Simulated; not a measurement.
Yb3Ge5 (8 atoms in the cell), run with an electronic-structure code.

```
crystal:
  lattice:
    - [6.7661622177, 0.0, 0.0]
    - [-3.3830811089, 5.8596683667, 0.0]
    - [0.0, 0.0, 4.1435949684]
  atoms:
    - { symbol: Ge, position: [0.6666666667, 0.3333333333, 0.0] }
    - { symbol: Ge, position: [0.3333333333, 0.6666666667, 0.0] }
    - { symbol: Ge, position: [0.0, 0.252682322, 0.0] }
    - { symbol: Ge, position: [0.252682322, 0.0, 0.0] }
    - { symbol: Ge, position: [0.747317678, 0.747317678, 0.0] }
    - { symbol: Yb, position: [0.0, 0.6381132511, 0.5] }
    - { symbol: Yb, position: [0.3618867489, 0.3618867489, 0.5] }
    - { symbol: Yb, position: [0.6381132511, 0.0, 0.5] }
basis:
  ecutwfc: 420
kpoints:
  mp_grid: { grid: [1, 1, 1] }
hamiltonian:
  xc: pbesol
scf:
  occupations: { method: gaussian, width: 0.05 }
  max_iter: 50
output:
  forces: true
  eigenvalues: true
  stress: true
```

Command:
```bash
dft run input.yaml --threads 8 --pin off --max-ram 14336MiB --backend cpu --events-out ev --progress --plain --runs-dir out
```

How does the iteration go?

Answer. It converged, after 10 iterations. The residual falls at every step. The input holds a fault (one k-point for a small cell). The SCF closed all the same, which doesn't make the results meaningful for the real system.

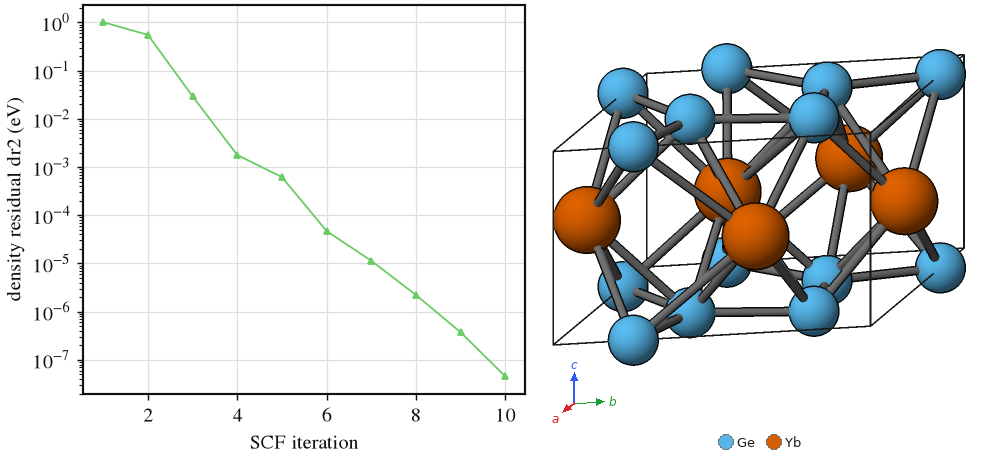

Beside the plot: the structure in its conventional cell.

SCF iterations of a calculation: density residual dr2. The starting density is a sum of atomic densities corrected by a trained network.

Run time: the run behind this (8 atoms in its input) took 0.5 s (wall time) on 8 threads of Intel Xeon 6975P-C (Granite Rapids), with a peak memory of 0.42 GiB. The host was shared, and the program was a development build.
